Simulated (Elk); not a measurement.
**Electronic structure of magnetic SrCrO3**

Wanted: the exchange-split electronic structure of SrCrO3.

Method: LDA (Perdew-Wang); all-electron APW+lo, Dirac cores, scalar-relativistic bands, in Elk 11.2.3 (patched build).

### Step 1. Set-up

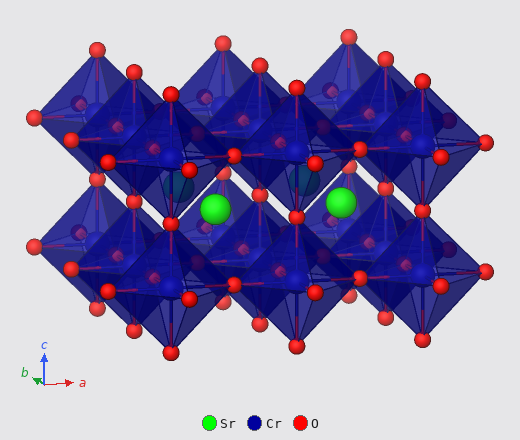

The starting structure, seen slightly off an axis (strontium green, chromium blue, oxygen red). 2×2×1 cells are drawn. Some periodic images of atoms are drawn too.

The cell comes from a database of computed structures and need not be the stable phase.

### Step 2. Ground-state run

Bands and densities of states are read from a converged potential, so the magnetic state comes first.

This is the lowest of the starts that converged (ferro +).

Moments are seeded by fields in the spheres (the last three columns under atoms), set against the wanted direction and reduced each loop.

Contents of elk.in:

```
tasks
  0

xctype
  3

rgkmax
  7.0

nempty
  14

swidth
  0.002

reducebf
  0.6

epsengy
  1e-05

maxscl
  100

lmaxi
  3

spinpol
  .true.

sppath
  './'

avec
  7.35708930730 0.00000000000 0.00000000000
  0.00000000000 7.35708930730 0.00000000000
  0.00000000000 0.00000000000 7.35708930730

atoms
  3
  'Sr.in'
  1
  0.5000000000 0.5000000000 0.5000000000   0.000000 0.000000 0.000000
  'Cr.in'
  1
  0.0000000000 0.0000000000 0.0000000000   0.000000 0.000000 -0.450000
  'O.in'
  3
  0.5000000000 0.0000000000 0.0000000000   0.000000 0.000000 0.000000
  0.0000000000 0.5000000000 0.0000000000   0.000000 0.000000 0.000000
  0.0000000000 0.0000000000 0.5000000000   0.000000 0.000000 0.000000

ngridk
  6 6 6
```

Command:

```bash
OMP_NUM_THREADS=2 elk
```

Numbers of over 12 decimals in the logs are rounded to 6 here.

Output:

```text
┌─────────────────────────┐
│ Elk code version 11.2.3 │
└─────────────────────────┘

All units are atomic (Hartree, Bohr, etc.)

┌─────────────────────────────────────────────────┐
│ Ground-state run starting from atomic densities │
└─────────────────────────────────────────────────┘

Lattice vectors :
   7.357089307       0.000000000       0.000000000
   0.000000000       7.357089307       0.000000000
   0.000000000       0.000000000       7.357089307

Species : 1 (Sr)
 parameters loaded from : Sr.in
 name : strontium
 nuclear charge    :   -38.00000000
 electronic charge :    38.00000000
 atomic mass :    159721.4892
 muffin-tin radius :    2.600000000
 number of radial points in muffin-tin :    597
 inner part over the whole radius :   0.9909106339E-02
 number on inner part of muffin-tin    :    424
 approximate nuclear radius :   0.8067967193E-04
 number of mesh points to nuclear radius :    208
 atomic positions (lattice), magnetic fields (Cartesian) :
  1 :   0.00000000  0.00000000  0.00000000    0.00000000  0.00000000  0.00000000

Species : 2 (Cr)
 parameters loaded from : Cr.in
 name : chromium
 nuclear charge    :   -24.00000000
 electronic charge :    24.00000000
 atomic mass :    94783.09202
 muffin-tin radius :    2.073454088
 number of radial points in muffin-tin :    497
 inner part over the whole radius :   0.9978945515E-02
 number on inner part of muffin-tin    :    349
 approximate nuclear radius :   0.6987106690E-04
 number of mesh points to nuclear radius :    166
 atomic positions (lattice), magnetic fields (Cartesian) :
  1 :   0.50000000  0.50000000  0.50000000    0.00000000  0.00000000 -0.45000000

Species : 3 (O)
 parameters loaded from : O.in
 name : oxygen
 nuclear charge    :   -8.000000000
 electronic charge :    8.000000000
 atomic mass :    29165.12205
 muffin-tin radius :    1.555090566
 number of radial points in muffin-tin :    297
 inner part over the whole radius :   0.9680561950E-02
 number on inner part of muffin-tin    :    203
 approximate nuclear radius :   0.5115538663E-04
 number of mesh points to nuclear radius :     88
 atomic positions (lattice), magnetic fields (Cartesian) :
  1 :   0.00000000  0.50000000  0.50000000    0.00000000  0.00000000  0.00000000
  2 :   0.50000000  0.00000000  0.50000000    0.00000000  0.00000000  0.00000000
  3 :   0.50000000  0.50000000  0.00000000    0.00000000  0.00000000  0.00000000

Total number of atoms per unit cell :    5
Total muffin-tin volume :    158.2201399
 ratio of muffin-tin to unit cell volume :   0.3973229766

Spin treatment :
 spin-polarised
 global magnetic field (Cartesian) :    0.000000000       0.000000000       0.000000000
 collinear magnetisation in z-direction

Number of Bravais lattice symmetries :   48
Number of crystal symmetries         :   48
Crystal has inversion symmetry
Real symmetric eigensolver will be used

k-point grid :      6     6     6
k-point offset :    0.000000000       0.000000000       0.000000000
k-point set is reduced with full crystal symmetry group
Total number of k-points :       20

Muffin-tin radius times maximum |G+k| :    7.000000000
 using average radius
Maximum |G+k| for APW functions       :    3.747834641
Maximum (1/2)|G+k|²                   :    7.023132248
Maximum |G| for potential and density :    12.00000000
Constant for pseudocharge density :    8
 order of it for each species :   15  15  15
 order of it for pair densities of each species (exact exchange by exxq0 0: 15) :   15  12   5
Radial integration step length :    1

G-vector grid sizes :     30    30    30
Number of G-vectors :    11633

Maximum angular momentum used for
 APW functions            :    8
 outer part of muffin-tin :    6
 inner part of muffin-tin :    3

Number of empty states         :     70
Total number of valence states :    184
Total number of core states    :     44

Third-order local-orbitals added for an l without core states : T
Total number of local-orbitals :     55

Exchange-correlation functional :      3     0     0
 Perdew-Wang/Ceperley-Alder, Phys. Rev. B 45, 13244 (1992)
 gradient requirement :    0
 local density approximation (LDA)

Smearing type :    3
 Fermi-Dirac
Smearing width :   0.2000000000E-02
Effective electronic temperature (K) :    631.5500496

Mixing type :    3
 Broyden mixing, J. Phys. A: Math. Gen. 17, L317 (1984)

Kohn-Sham potential initialised from atomic data

┌──────────────────────────────┐
│ Self-consistent loop started │
└──────────────────────────────┘

┌─────────────────┐
│ Loop number : 1 │
└─────────────────┘

Energies :
 Fermi                       :     0.262456
 sum of occupied eigenvalues :     -2595.9438044065
 electron kinetic            :      4549.0288616655
 core electron kinetic       :      4355.2720301128
 Coulomb                     :     -8826.1227601511
 Coulomb potential           :     -6922.3947316532
 nuclear-nuclear             :     -620.86754846010
 electron-nuclear            :     -9502.3010959027
 Hartree                     :      1297.0458842117
 Madelung                    :     -5364.9253943245
 xc potential                :     -222.50573755449
 xc effective B-field        :    -0.60101529237538E-01
 external B-field            :      0.000000
 exchange                    :     -165.32190100007
 correlation                 :     -7.190299
 electron entropic           :    -0.85112961649296E-03
 total energy                :     -4449.6069494574
 (external B-field energy excluded from total)

Density of states at Fermi energy :    63.70222125
 (states/Hartree/unit cell)

Estimated indirect band gap :   0.2799204687E-02
 from k-point 10 to k-point 1
Estimated direct band gap   :   0.4566003325E-02
 at k-point 7

Charges :
 core                        :    44.00000000
 valence                     :    42.00000000
 interstitial                :    6.757066274
 muffin-tins (core leakage)
  species : 1 (Sr)
   atom 1                    :    35.90601797     (  0.2479066919E-04)
  species : 2 (Cr)
   atom 1                    :    20.45731390     ( -0.3443202825E-05)
  species : 3 (O)
   atom 1                    :    7.626533952     ( -0.4140856944E-05)
   atom 2                    :    7.626533952     ( -0.4140856944E-05)
   atom 3                    :    7.626533952     ( -0.4140856944E-05)
 total in muffin-tins        :    79.24293373
 total calculated charge     :    85.99944848
 total charge                :    86.00000000
 error                       :   0.5515229846E-03

Moments :
 interstitial                :   0.3210677888
 muffin-tins
  species : 1 (Sr)
   atom 1                    :   0.1926602980E-01
  species : 2 (Cr)
   atom 1                    :    1.586920160
  species : 3 (O)
   atom 1                    :   0.1691662705E-01
   atom 2                    :   0.1691662705E-01
   atom 3                    :   0.1691662705E-01
 total in muffin-tins        :    1.656936071
 total moment                :    1.978003859

[... earlier loops left out ...]

┌──────────────────┐
│ Loop number : 21 │
└──────────────────┘

Energies :
 Fermi                       :     0.258889
 sum of occupied eigenvalues :     -2589.1381850927
 electron kinetic            :      4553.8950207043
 core electron kinetic       :      4355.3778909245
 Coulomb                     :     -8831.1442196570
 Coulomb potential           :     -6914.7549656035
 nuclear-nuclear             :     -620.86754846010
 electron-nuclear            :     -9520.0797064078
 Hartree                     :      1309.8030352109
 Madelung                    :     -5373.7667368552
 xc potential                :     -228.22157307051
 xc effective B-field        :    -0.56667033075776E-01
 external B-field            :      0.000000
 exchange                    :     -165.27190692811
 correlation                 :     -7.182993
 electron entropic           :    -0.12203332307716E-02
 total energy                :     -4449.7053189029
 (external B-field energy excluded from total)

Density of states at Fermi energy :    86.13946942
 (states/Hartree/unit cell)

Estimated indirect band gap :   0.1531043227E-02
 from k-point 14 to k-point 17
Estimated direct band gap   :   0.7052532090E-02
 at k-point 4

Charges :
 core                        :    44.00000000
 valence                     :    42.00000000
 interstitial                :    7.180622737
 muffin-tins (core leakage)
  species : 1 (Sr)
   atom 1                    :    35.99594553     (  0.2371892657E-04)
  species : 2 (Cr)
   atom 1                    :    21.91338804     ( -0.3443306980E-05)
  species : 3 (O)
   atom 1                    :    6.970014566     ( -0.4138048164E-05)
   atom 2                    :    6.970014566     ( -0.4138048164E-05)
   atom 3                    :    6.970014566     ( -0.4138048164E-05)
 total in muffin-tins        :    78.81937726
 total calculated charge     :    85.99970134
 total charge                :    86.00000000
 error                       :   0.2986598192E-03

Moments :
 interstitial                :   0.1456404478
 muffin-tins
  species : 1 (Sr)
   atom 1                    :   0.3269545838E-02
  species : 2 (Cr)
   atom 1                    :    1.608047366
  species : 3 (O)
   atom 1                    :   0.2822888865E-01
   atom 2                    :   0.2822888865E-01
   atom 3                    :   0.2822888865E-01
 total in muffin-tins        :    1.696003578
 total moment                :    1.841644025

┌──────────────────────────────┐
│ Self-consistent loop stopped │
└──────────────────────────────┘

Wrote STATE.OUT
```

Wall time 2.2 min (2 threads of Arm Neoverse V2, shared host); peak memory 0.16 GiB.

Spin moment in the muffin-tin sphere by atom:

```tsv
atom	spin moment in the muffin-tin sphere (μB)
Sr1	0.00
Cr2	1.61
O3	0.03
O4	0.03
O5	0.03
```

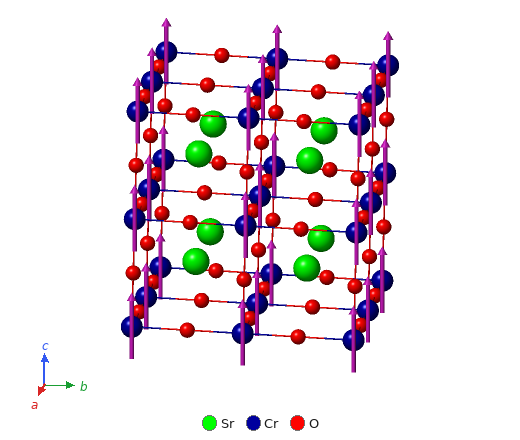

Spin moment in the muffin-tin sphere as arrows, the longest 1.61 μB. Up and down stand for the sign. Arrows give size and sign along the axis of quantisation, drawn up and down the page. 2×2×2 cells are drawn. Some periodic images of atoms are drawn too.

Numbers from this step:

```
density of states at the Fermi level : 3.166 states/eV/cell
moment between the spheres           : 0.1456 μB
magnetization                        : 1.842 μB
final state                          : ferromagnetic
```

### Step 3. Bands and density of states

The potential is kept. Point names follow a standard table for this cell's lattice and can differ from other conventions. The density of states is interpolated from the levels on the mesh (so its value at the Fermi level can differ from the smeared one of the ground-state run), and the bands are solved anew along a path of special points.

Changes to elk.in since step 2:

```diff
@@ -1,3 +1,7 @@
 tasks
-  0
+  10
+  20
+  15
+  33
+  73
 
@@ -45,3 +49,3 @@
   1
-  0.0000000000 0.0000000000 0.0000000000   0.000000 0.000000 -0.450000
+  0.0000000000 0.0000000000 0.0000000000   0.000000 0.000000 -0.000450
   'O.in'
@@ -54 +58,22 @@
   6 6 6
+
+wplot
+  300 60 1
+  -0.35000 0.25000
+
+plot1d
+  7 84
+  0.00000000 0.00000000 0.00000000
+  0.00000000 0.50000000 0.00000000
+  0.50000000 0.50000000 0.00000000
+  0.00000000 0.00000000 0.00000000
+  0.50000000 0.50000000 0.50000000
+  0.00000000 0.50000000 0.00000000
+  0.50000000 0.50000000 0.50000000
+
+plot3d
+  0 0 0
+  1 0 0
+  0 1 0
+  0 0 1
+  20 20 20
```

Command:

```bash
OMP_NUM_THREADS=2 elk
```

Output:

```text
┌─────────────────────────────────┐
│ Elk code version 11.2.3 started │
└─────────────────────────────────┘

┌───────────────────┐
│ Current task : 10 │
└───────────────────┘
Info(checkmt): changed muffin-tin radius of species 2 (Cr) from   2.4000 to   2.0735
Info(checkmt): changed muffin-tin radius of species 3 (O) from   1.8000 to   1.5551

Info(findsymcrys): atomic basis shift (lattice) :
  0.5000000000      0.5000000000      0.5000000000
See GEOMETRY.OUT for new atomic positions

Info(writedos):
 Total density of states written to TDOS.OUT

 Partial density of states written to PDOS_Sss_Aaaaa.OUT
 for all species and atoms

 Spin-quantisation axis :    0.000000000       0.000000000       1.000000000

 Eigenvalues of a random matrix symmetrised with the site
 symmetries in the Yₗₘ basis written to ELMIREP.OUT for all
 species and atoms. Degenerate eigenvalues correspond to
 irreducible representations of each site symmetry group

 Interstitial density of states written to IDOS.OUT

 Fermi energy is at zero in plots

 DOS units are states/Hartree/unit cell

┌───────────────────┐
│ Current task : 20 │
└───────────────────┘

Info(bandstr):
 Band structure plot written to BAND.OUT

 Fermi energy is at zero in plot

 Vertex location lines written to BANDLINES.OUT

┌───────────────────┐
│ Current task : 15 │
└───────────────────┘

Info(writelsj):
 muffin-tin L, S and J expectation values written to LSJ.OUT

┌───────────────────┐
│ Current task : 33 │
└───────────────────┘

Info(rhoplot): 3D density plot written to RHO3D.OUT

┌───────────────────┐
│ Current task : 73 │
└───────────────────┘

Info(vecplot):
 3D magnetisation density written to MAG3D.OUT

┌──────────────────┐
│ Elk code stopped │
└──────────────────┘
```

Wall time 69 s (2 threads); peak memory 0.25 GiB.

Electronic bands along the path, in eV, zero at the Fermi level; # counts the bands kept:

```tsv
point	up #10	up #11	up #12	up #13	down #9	down #10	down #11	down #12
Γ	-1.67	-1.67	-1.67	0.07	-1.61	-0.21	-0.21	-0.21
X	-1.75	0.08	0.16	0.16	-2.04	-0.12	1.27	1.48
M	0.07	0.07	0.21	1.07	-1.18	1.46	1.46	1.75
Γ	-1.67	-1.67	-1.67	0.07	-1.61	-0.21	-0.21	-0.21
R	0.46	0.46	0.46	4.27	-1.10	1.94	1.94	1.95
X	-1.75	0.08	0.16	0.16	-2.04	-0.12	1.27	1.48
R	0.46	0.46	0.46	4.27	-1.10	1.94	1.94	1.95
```

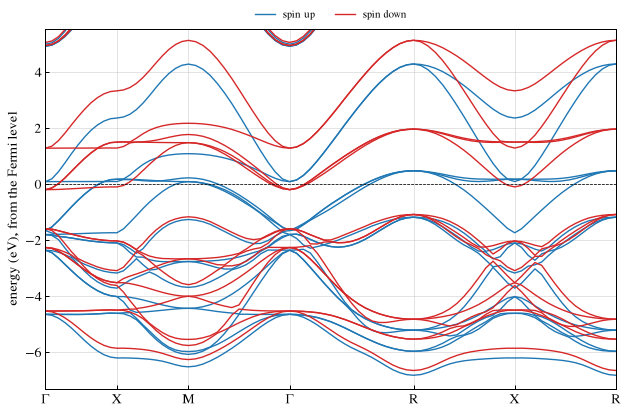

Electronic bands along the path; the two colours are the two spins.

The density of states has structure finer than the step of the table below, so its rows give means over 1 eV, whole bins alone (the curve runs from -9.52 to 6.75 eV). Peaks (eV: height): up -5.7: 2.60, -4.7: 3.83, -2.4: 3.68, 0.1: 4.88; down -5.3: 2.75, -4.6: 3.69, -2.3: 3.76, 1.4: 4.12; Sr1 p up -4.7: 0.0624, -2.5: 0.0365, 0.1: 0.0135; Sr1 p down -4.6: 0.0682, -2.3: 0.0352; Cr2 d up -5.7: 0.721, 0.1: 3.28.

Density of states against energy, zero at the Fermi level; means over each step; 7 of 8 lines; values in states/eV/cell:

```tsv
energy (eV)	up	down	Sr1 p up	Sr1 p down	Cr2 d up	Cr2 d down	O3 p up
-8	0	0	0	0	0	0	0
-7	0.0512	0.00448	5.8e-6	0	0.00373	7.2e-5	0.00844
-6	1.58	0.891	0.00403	9.7e-4	0.350	0.110	0.241
-5	2.57	2.52	0.0392	0.0285	0.423	0.377	0.398
-4	1.29	1.72	0.0132	0.0266	0.272	0.199	0.193
-3	1.28	1.17	0.0123	0.0109	0.125	0.0772	0.242
-2	2.05	2.37	0.0121	0.0171	0.113	0.0729	0.446
-1	0.900	0.330	0.00140	2.4e-4	0.434	0.00103	0.103
0	2.36	0.336	0.00684	9.6e-5	1.58	0.254	0.163
1	0.569	2.00	1.0e-4	0.00217	0.424	1.48	0.0237
2	0.471	1.32	4.6e-5	0.00194	0.312	1.02	0.0327
3	0.544	0.512	4.7e-5	4.3e-5	0.334	0.364	0.0502
4	0.325	0.580	0	6.6e-5	0.193	0.383	0.0372
5	0.0231	0.267	5.6e-5	3.7e-5	8.5e-6	0.158	2.3e-4
6	0.276	0.260	0.00220	0.00201	5.0e-4	6.6e-4	0.00654
```

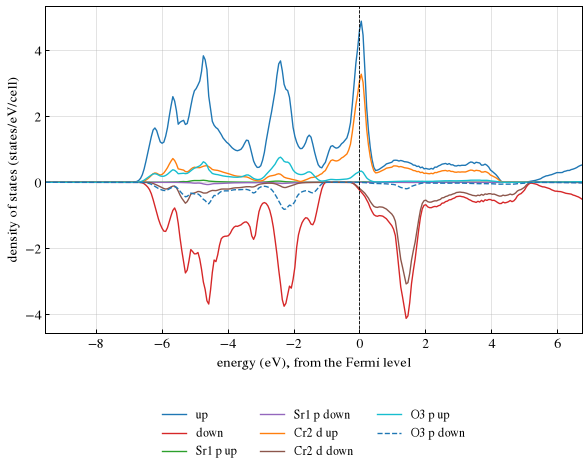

Density of states against energy. Down spins are drawn negative.

### Step 4. Outcome

| Item | Value |
| --- | --- |
| state | ferromagnetic |
| largest moment | 1.61 μB |

What this shows: Right at the Fermi level (the table gives means over its steps) the density of states is 4.6 states/eV a cell for spin up and 0.23 for spin down. Within the window shown, the centres of the Cr2 d states of the two spins lie 1.5 eV apart, a rough measure of the splitting of the spins. The state is the lowest of the starts that converged; no opposed start was among them. These are Kohn–Sham levels without spin–orbit coupling.

[Logs and program files are shortened in this print: banners, set-up blocks, solver, clock and traceback lines can be left out without a mark of their own.]

[Logs are printed without paths, hosts, clocks, repeated set-up lines and the standing remarks that a program may print on its own settings, such as how far it seeks lower states.]

[Hosts, paths, dates, database ids (printed as entryN), source tags and the programs' standing remarks are cut or masked in the printed files.]

[Where a cell is said to come from a database of computed structures, the database is the Materials Project.]
